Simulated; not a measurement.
# LuH2 (Fm-3m): electron–phonon coupling and resistivity, part 2 of 3

Question: is the lattice of LuH2 (Fm-3m) stable, and if so, what are its coupling constant and resistivity?

DFT PBEsol, scalar-relativistic, plane waves, PAW; PAW set soft_1.

So far. Step 2 (Relaxation): The largest force is now zero by symmetry and the largest stress component 0.027 GPa, small enough for phonons. The relaxed cell has a = 4.958 Å (conventional setting).

## 3. Electron–phonon run: q 2×2×2, k 8×8×8, scattering 12×12×12

Phonons, couplings and the Boltzmann equation in one run.

input.yaml

```yaml
crystal:
  lattice:
    - [0.0, 2.4790228079, 2.4790228079]
    - [2.4790228079, 0.0, 2.4790228079]
    - [2.4790228079, 2.4790228079, 0.0]
  atoms:
    - { symbol: Lu, position: [0.0, 0.0, 0.0] }
    - { symbol: H, position: [0.25, 0.25, 0.25] }
    - { symbol: H, position: [0.75, 0.75, 0.75] }
kpoints:
  mp_grid: { grid: [8, 8, 8] }
hamiltonian:
  xc: pbesol
  pseudopotentials: { kind: paw, paw: { folder: soft_1 }, xc_functional: pbe }
scf:
  occupations: { method: methfessel_paxton, width: 0.2 }
output:
  eigenvalues: true
phonons:
  method: dfpt
  qmesh: [2, 2, 2]
  temperatures: { t_max: 1000, t_step: 50 }
  qpath:
    path:
      - [[0.0, 0.0, 0.0], [0.5, 0.0, 0.5], [0.625, 0.25, 0.625]]
      - [[0.375, 0.375, 0.75], [0.0, 0.0, 0.0], [0.5, 0.5, 0.5], [0.5, 0.25, 0.75], [0.5, 0.0, 0.5]]
    npoints: 6
  electrical_resistivity:
    mesh: [12, 12, 12]
    temperatures: [20.0, 50.0, 80.0, 100.0, 150.0, 200.0, 273.0, 300.0, 400.0, 500.0, 600.0, 800.0]
  superconductivity: { mesh: [12, 12, 12] }
```

Launch:

```
$ dft run input.yaml --threads 16 --pin off --max-ram 92160MiB --backend cuda --events-out ev --progress --plain --runs-dir out --max-vram 78GiB
```

Numbers of over 12 decimals in the logs are rounded to 6 here.

What it wrote:

```text
[...]
Crystal: 3 atoms, lattice volume = 30.470 Å³
Basis set: ecut = 420 eV, 609 PW (Γ), exchange–correlation on 48×48×48 points (8 copies of the dense FFT grid, shifted against one another)
Bands: 18, of which v1, the nominal top of the filled ones, is band 14 counted from 1 (13 counted from 0)
Symmetry: 48 space group operations
k-points: 29 of 512
[...]
SCF iter   1: F=—  HF=-14646.318280 eV  |F-HF|=—  |Δ(HF+E_count)|=         —  Δρ=9.14e-2  dr2=2.08e0  ethr=3.10e-3  ⟨swp⟩=5.1  Hψ=3143  notcnv=0
[...]
SCF iter   3: F=—  HF=-14645.590460 eV  |F-HF|=—  |Δ(HF+E_count)|=   2.56e-1  S|Δr|=    0.00e0  Δρ=1.54e-2  dr2=5.35e-2  ethr=1.67e-3  ⟨swp⟩=3.8  Hψ=1530  notcnv=0
[...]
SCF iter  11: F=-14645.560896 eV  HF=-14645.560896 eV  |F-HF|=3.64e-12  |Δ(HF+E_count)|=  1.09e-11  S|Δr|=    0.00e0  Δρ=4.09e-8  dr2=2.23e-13  ethr=1.00e-12  ⟨swp⟩=10.9  Hψ=4832  notcnv=0
SCF 1 converged in 11 iterations: F = -14645.560896 eV  dr2 = 2.23e-13
[...]
phonons: the bands overlap, so this run is a metal and interpolates without the dipole-dipole term. If the crystal is really an insulator or semiconductor, its LO-TO splitting is missing
[...]
NSCF: frozen V_eff on 29 k-points, pencils in batches of 32, up to order 72
[...]
NSCF: frozen V_eff on 29 k-points
[...]
DFPT response loops at q = (0, 0, 0) (fractional): preconditioner auto → Kerker (q_TF=auto, 2.674 Å⁻¹) (partly filled bands, converged f_vac=0.000); β = 1.00, the filter's whole step (`scf.mixing.beta` (0.50) is not read by the response loops under this deck's `scf.mixing.preconditioner`; to damp them name `kerker` or `kerker_dos`, under which they read `scf.mixing.beta`, and type it under 1.00, their step now; both keys bind the ground state too); Anderson in place of MSR1; while a model of the screening serves, it and β = 1 on shorter waves in the place of filter and β
[...]
SCF iter   1: F=—  HF=-14646.318280 eV  |F-HF|=—  |Δ(HF+E_count)|=         —  Δρ=9.14e-2  dr2=2.08e0  ethr=3.10e-3  ⟨swp⟩=5.1  Hψ=3143  notcnv=0
[...]
SCF 2 converged in 11 iterations: F = -14645.560896 eV  dr2 = 2.22e-13
[...]
SCF converged after 11 iterations
[...]
zero-point energy: 0.424649 eV/cell   skipped modes (ω ≤ 0): 3   left out of the sums: 3.13e-5 of the cell's modes: C_V's classical limit lies that fraction below 3 k_B per atom; for a crystal, a wire or a layer, F and S can be off by more, and a phonons.interpolated_qmesh denser along its periods is the remedy for the sampling
--- Electrical resistivity: potentials and phonons of a 2×2×2 supercell ---
  scattering by harmonic phonons alone, with no dipole-dipole term; scattering by other electrons, impurities, surfaces and spin disorder is left out, and so is spin–orbit coupling
  the resistivity is that of a variational response, whose dependence on the energy is improved iteratively
  at the Fermi level of each mesh (of a tensor a third of its trace):
           mesh   spin    states/(eV spin)  plasma energy (eV)         λ      λ_tr    ħω_log (meV)
       12×12×12                     0.2892              5.1121    0.2579    0.3336          24.989
          6×6×6                     0.2831              5.0583    0.2522    0.3232          25.326
          3×3×3                     0.2831              4.8080    0.2117    0.3149          28.527
  resistivity on the deck's mesh, µΩ·cm:
     T (K)       trace/3  mesh converged            xx            yy            zz    lowest order   relaxation time
     20.00     6.9894e-3              no     6.9894e-3     6.9894e-3     6.9894e-3       1.7485e-2         9.1074e-3
     50.00     5.8767e-1             yes     5.8767e-1     5.8767e-1     5.8767e-1       8.2970e-1         5.4358e-1
     80.00      1.9401e0             yes      1.9401e0      1.9401e0      1.9401e0        2.1806e0          1.6221e0
    100.00      2.8669e0             yes      2.8669e0      2.8669e0      2.8669e0        3.0853e0          2.3530e0
    150.00      5.0206e0             yes      5.0206e0      5.0206e0      5.0206e0        5.2573e0          4.0743e0
    200.00      7.0744e0             yes      7.0744e0      7.0744e0      7.0744e0        7.3849e0          5.7319e0
    273.00      1.0156e1             yes      1.0156e1      1.0156e1      1.0156e1        1.0630e1          8.2400e0
    300.00      1.1352e1             yes      1.1352e1      1.1352e1      1.1352e1        1.1897e1          9.2197e0
    400.00      1.6042e1             yes      1.6042e1      1.6042e1      1.6042e1        1.6872e1          1.3089e1
    500.00      2.1011e1             yes      2.1011e1      2.1011e1      2.1011e1        2.2123e1          1.7219e1
    600.00      2.6099e1             yes      2.6099e1      2.6099e1      2.6099e1        2.7482e1          2.1462e1
    800.00      3.6328e1             yes      3.6328e1      3.6328e1      3.6328e1        3.8247e1          3.0013e1
  mean free path at 20 K (of a tensor a third of its trace): 22089 nm by what each carries, 19685 by the Fermi surface alone
[...]
the resistivity times a path that all electrons share, by the Fermi surface of the deck's mesh alone (a third of the trace): 1.376e-15 Ω·m²
  not converged in the mesh (λ; λ_tr; the resistivity at 20 K by 2.85 %): between neighbouring meshes, the two finest first, λ moves by 2.19 % and 16.08 %, λ_tr by 3.10 % and 2.57 % and the resistivity by up to 2.85 % and 14.04 %; an estimate, no bound, puts it up to 2.4e-7 % above the Boltzmann equation's exact value after up to 5 iterations (at most 30 are made, fewer where the estimate is under 1.0e-6 % of each spin channel's own resistivity)
  vibrations of 8 cells: unjudged by the run; compare a larger repeat
  the changes of the potential over all sites missed a rigid shift's by 0.00 % (the site terms' by 0.04 %)
  between the force constants' wavevectors the phonons are obtained by Fourier interpolation alone: along a vector of fewer than three repeats the shortest translation of the supercell is 7.012 Å, and under 7.500 Å the phonon self-energy is left out by default: enlarge phonons.supercell (under dfpt, phonons.qmesh)
--- Superconductivity: potentials and phonons of a 2×2×2 supercell ---
           mesh         λ    ħω_log (meV)  μ* declared at (meV)
       12×12×12    0.2579          24.989               70.355
          6×6×6    0.2522          25.326               71.123
          3×3×3    0.2117          28.527               77.499
  λ by the species' shares of the modes' patterns: Lu 0.1913, H 0.0666
  with the Fermi level up to 146.6 meV (the hardest mode) off, states and modes as they are: density of states 0.2777 to 0.2966 /eV of one spin and cell, λ 0.2509 to 0.2605
  transition temperature on the deck's mesh (K), isotropic and anisotropic, restricted to the Fermi surface (FSR) and over the full bandwidth (FBW), and the last with the density of states resolved in a narrower window:
        μ*   McMillan   Allen–Dynes      iso. FSR      iso. FBW    aniso. FSR    aniso. FBW  narrow window
      0.08      0.087         0.088    none_found    none_found         0.104         0.105          0.104
      0.10      0.024         0.024    none_found    none_found    none_found    none_found     none_found
      0.12      0.004         0.004    none_found    none_found    none_found    none_found     none_found
      0.13      0.001         0.001    none_found    none_found    none_found    none_found     none_found
      0.14      0.000         0.000    none_found    none_found    none_found    none_found     none_found
      0.16      0.000         0.000    none_found    none_found    none_found    none_found     none_found
      0.20      0.000         0.000    none_found    none_found    none_found    none_found     none_found
  none_found: no transition down to 0.1 K
  isotope coefficients −∂ln Tc/∂ln M under μ* = 0.13, the force constants as they are, of the isotropic transitions restricted to the Fermi surface and over the full bandwidth: Lu - and -, H - and -
  not converged in the mesh (λ): between neighbouring meshes, the two finest first, λ moves by 2.19 % and 16.08 % and the anisotropic transition temperature over the full bandwidth at μ* = 0.13 by nothing (neither mesh has one) and nothing (neither mesh has one); converged means that the two finest part by at most 2.00 % and 5.00 %
  vibrations of 8 cells: unjudged by the run; compare a larger repeat
[...]
```

It took 7.1 s on 1 × NVIDIA GB200 with 16 threads of Arm Neoverse V2, shared host; peak memory 1.3 GiB; 41 s of CPU time.

This step gave:

| Quantity | Value |
| --- | --- |
| zero-point energy | 0.4246 eV/cell |
| share of imaginary modes in the plain interpolation between solved wavevectors | 0 |
| highest frequency, solved or plainly interpolated | 1183 cm⁻¹ |
| Debye temperature (second moment) | 1656 K |
| resistivity at 300 K | 11.35 μΩ cm |
| coupling constant λ | 0.2579 |
| density of states at the Fermi level | 0.2892 states/eV a spin and cell |
| log mean phonon energy ħω_log | 24.99 meV |
| transport coupling constant λ_tr | 0.3336, 0.3336, 0.3336 (xx, yy, zz) |
| Drude plasma energy | 5.112, 5.112, 5.112 eV (xx, yy, zz) |
| resistivity times mean free path | 13.76, 13.76, 13.76 × 10⁻¹⁶ Ω m² (xx, yy, zz) |
| second-moment phonon energy ħω₂ | 70.36 meV |

The Eliashberg function α²F has structure finer than the step of the table below, so its rows give means over 10 meV, whole bins alone (the curve runs from 0.573 to 146 meV). Peaks (meV: height): α²F 15.5: 0.307, 128.9: 0.255, 139.2: 0.489; α²F tr 15.5: 0.441, 128.9: 0.363, 139.2: 0.711.

Table of Eliashberg function α²F by phonon energy; means over each step:

```
phonon energy (meV)     α²F  α²F tr
                 10  0.0806  0.0989
                 20  0.0542  0.0833
                 30       0       0
                 40       0       0
                 50       0       0
                 60       0       0
                 70       0       0
                 80       0       0
                 90       0       0
                100       0       0
                110       0       0
                120  6.4e-4  1.2e-4
                130   0.152   0.199
                140   0.292   0.352
```

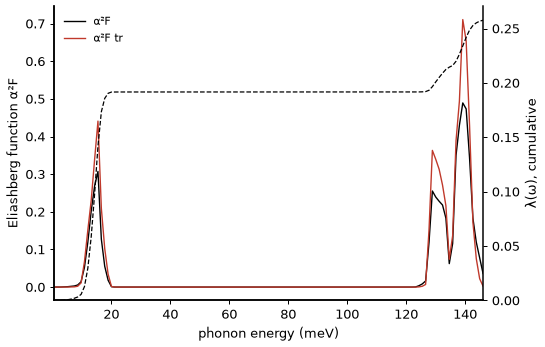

Eliashberg function α²F against phonon energy. The dashed line is the running λ.

By its own test the run is not converged in the mesh. λ = 0.258 and 11.3 μΩ cm at 300 K.

## 4. Coupling and resistivity: q 3×3×3, k 9×9×9, scattering 16×16×16

The next rung changes the q mesh, which sets the reach of the force constants and couplings; the k mesh of the density and its response; the scattering mesh, which samples the Fermi surface; the phonon self-energy between the q points, now taken in.

input.yaml, the sections that differ from step 3:

```yaml
kpoints:
  mp_grid: { grid: [9, 9, 9] }
phonons:
  method: dfpt
  qmesh: [3, 3, 3]
  temperatures: { t_max: 1000, t_step: 50 }
  qpath:
    path:
      - [[0.0, 0.0, 0.0], [0.5, 0.0, 0.5], [0.625, 0.25, 0.625]]
      - [[0.375, 0.375, 0.75], [0.0, 0.0, 0.0], [0.5, 0.5, 0.5], [0.5, 0.25, 0.75], [0.5, 0.0, 0.5]]
    npoints: 6
  electrical_resistivity:
    mesh: [16, 16, 16]
    temperatures: [20.0, 50.0, 80.0, 100.0, 150.0, 200.0, 273.0, 300.0, 400.0, 500.0, 600.0, 800.0]
  superconductivity: { mesh: [16, 16, 16] }
# crystal, hamiltonian, scf, output: as in step 3
```

What it wrote:

```text
[...]
Crystal: 3 atoms, lattice volume = 30.470 Å³
Basis set: ecut = 420 eV, 609 PW (Γ), exchange–correlation on 48×48×48 points (8 copies of the dense FFT grid, shifted against one another)
Bands: 18, of which v1, the nominal top of the filled ones, is band 14 counted from 1 (13 counted from 0)
Symmetry: 48 space group operations
k-points: 35 of 729
[...]
0.20      0.000         0.000    none_found    none_found    none_found    none_found     none_found
  none_found: no transition down to 0.1 K
[...]
converged in the mesh: between neighbouring meshes, the two finest first, λ moves by 1.62 % and 10.10 % and the anisotropic transition temperature over the full bandwidth at μ* = 0.13 by nothing (neither mesh has one) and nothing (neither mesh has one); converged means that the two finest part by at most 2.00 % and 5.00 %
  vibrations of 27 cells: unjudged by the run; compare a larger repeat
[...]
[key lines of the parts left out:]
SCF converged after 12 iterations
```

Elapsed: 14 s, on 1 × NVIDIA GB200 with 16 threads; peak memory 2.4 GiB; 92 s of CPU time.

Numbers from this step:

| Item | Value |
| --- | --- |
| zero-point energy | 0.4276 eV/cell |
| highest frequency, solved or plainly interpolated | 1205 cm⁻¹ |
| Debye temperature (second moment) | 1670 K |
| resistivity at 300 K | 11.76 μΩ cm |
| coupling constant λ | 0.2696 |
| density of states at the Fermi level | 0.288 states/eV a spin and cell |
| log mean phonon energy ħω_log | 24.79 meV |
| transport coupling constant λ_tr | 0.3475, 0.3475, 0.3475 (xx, yy, zz) |
| Drude plasma energy | 5.123, 5.123, 5.123 eV (xx, yy, zz) |
| second-moment phonon energy ħω₂ | 70.27 meV |

By its own test the run is not converged in the mesh. λ = 0.270 and 11.8 μΩ cm at 300 K, against 0.258 and 11.3 in the run with q 2×2×2, k 8×8×8, scattering 12×12×12 (+4.5 % and +3.6 %). N(E_F) moves by -0.4 % and the coupling-weighted phonon energy by -0.1 %; λ goes as N/ω², which would give -0.2 % if the matrix elements stayed.

## 5. Electron–phonon run: q 4×4×4, k 12×12×12, scattering 20×20×20

The next rung changes the q mesh, which sets the reach of the force constants and couplings; the k mesh of the density and its response; the scattering mesh, which samples the Fermi surface.

input.yaml, the sections that differ from step 4:

```yaml
kpoints:
  mp_grid: { grid: [12, 12, 12] }
phonons:
  method: dfpt
  qmesh: [4, 4, 4]
  temperatures: { t_max: 1000, t_step: 50 }
  qpath:
    path:
      - [[0.0, 0.0, 0.0], [0.5, 0.0, 0.5], [0.625, 0.25, 0.625]]
      - [[0.375, 0.375, 0.75], [0.0, 0.0, 0.0], [0.5, 0.5, 0.5], [0.5, 0.25, 0.75], [0.5, 0.0, 0.5]]
    npoints: 6
  electrical_resistivity:
    mesh: [20, 20, 20]
    temperatures: [20.0, 50.0, 80.0, 100.0, 150.0, 200.0, 273.0, 300.0, 400.0, 500.0, 600.0, 800.0]
  superconductivity: { mesh: [20, 20, 20] }
# crystal, hamiltonian, scf, output: as in step 4
```

What it wrote:

```text
[...]
Crystal: 3 atoms, lattice volume = 30.470 Å³
Basis set: ecut = 420 eV, 609 PW (Γ), exchange–correlation on 48×48×48 points (8 copies of the dense FFT grid, shifted against one another)
Bands: 18, of which v1, the nominal top of the filled ones, is band 14 counted from 1 (13 counted from 0)
Symmetry: 48 space group operations
k-points: 72 of 1728
[...]
0.13      0.002         0.002    none_found    none_found    none_found    none_found     none_found
      0.14      0.001         0.001    none_found    none_found    none_found    none_found     none_found
      0.16      0.000         0.000    none_found    none_found    none_found    none_found     none_found
      0.20      0.000         0.000    none_found    none_found    none_found    none_found     none_found
  none_found: no transition down to 0.1 K
[...]
vibrations of 64 cells: unjudged by the run; compare a larger repeat
[...]
[key lines of the parts left out:]
SCF converged after 11 iterations
```

Wall time 31 s (1 × NVIDIA GB200 with 16 threads); peak memory 4.2 GiB; 3.2 min of CPU time.

This step gave:

| Property | Result |
| --- | --- |
| zero-point energy | 0.4274 eV/cell |
| highest frequency, solved or plainly interpolated | 1212 cm⁻¹ |
| Debye temperature (second moment) | 1668 K |
| resistivity at 300 K | 11.61 μΩ cm |
| coupling constant λ | 0.2648 |
| density of states at the Fermi level | 0.287 states/eV a spin and cell |
| log mean phonon energy ħω_log | 25.06 meV |
| transport coupling constant λ_tr | 0.343, 0.343, 0.343 (xx, yy, zz) |
| Drude plasma energy | 5.125, 5.125, 5.125 eV (xx, yy, zz) |
| resistivity times mean free path | 13.77, 13.77, 13.77 × 10⁻¹⁶ Ω m² (xx, yy, zz) |
| second-moment phonon energy ħω₂ | 70.72 meV |

The Eliashberg function α²F has structure finer than the step of the table below, so its rows give means over 5 meV, whole bins alone (the curve runs from 0.584 to 149 meV). Peaks (meV: height): α²F 12.3: 0.158, 15.8: 0.497, 131.4: 0.226, 139.6: 0.476, 144.3: 0.277; α²F tr 15.8: 0.739, 129.1: 0.335, 139.6: 0.695, 144.3: 0.283.

Table of Eliashberg function α²F by phonon energy; means over each step:

```
phonon energy (meV)      α²F  α²F tr
                  5  0.00110  1.7e-4
                 10   0.0535  0.0654
                 15    0.214   0.294
                 20   0.0114  0.0181
                 25        0       0
                 30        0       0
                 35        0       0
                 40        0       0
                 45        0       0
                 50        0       0
                 55        0       0
                 60        0       0
                 65        0       0
                 70        0       0
                 75        0       0
                 80        0       0
                 85        0       0
                 90        0       0
                 95        0       0
                100        0       0
                105        0       0
                110        0       0
                115        0       0
                120   1.7e-5       0
                125   0.0485  0.0653
                130    0.201   0.309
                135    0.132   0.150
                140    0.301   0.398
                145    0.209   0.191
```

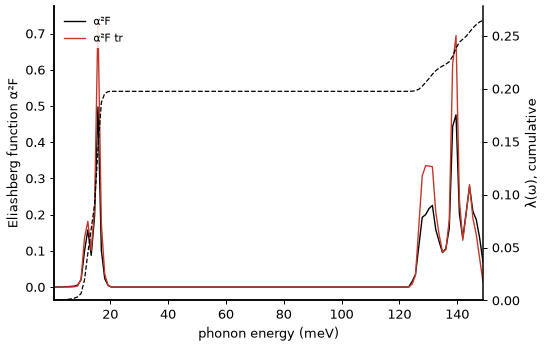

Eliashberg function α²F against phonon energy. The dashed line is the running λ.

By its own test the run is not converged in the mesh. λ = 0.265 and 11.6 μΩ cm at 300 K, against 0.270 and 11.8 in the run with q 3×3×3, k 9×9×9, scattering 16×16×16 (-1.8 % and -1.3 %).

(Continued in part 3 of 3.)

[Logs are printed without paths, hosts, clocks, repeated set-up lines and the standing remarks that a program may print on its own settings, such as how far it seeks lower states.]

[Hosts, paths, dates, database ids (printed as entryN), source tags and the programs' standing remarks are cut or masked in the printed files.]
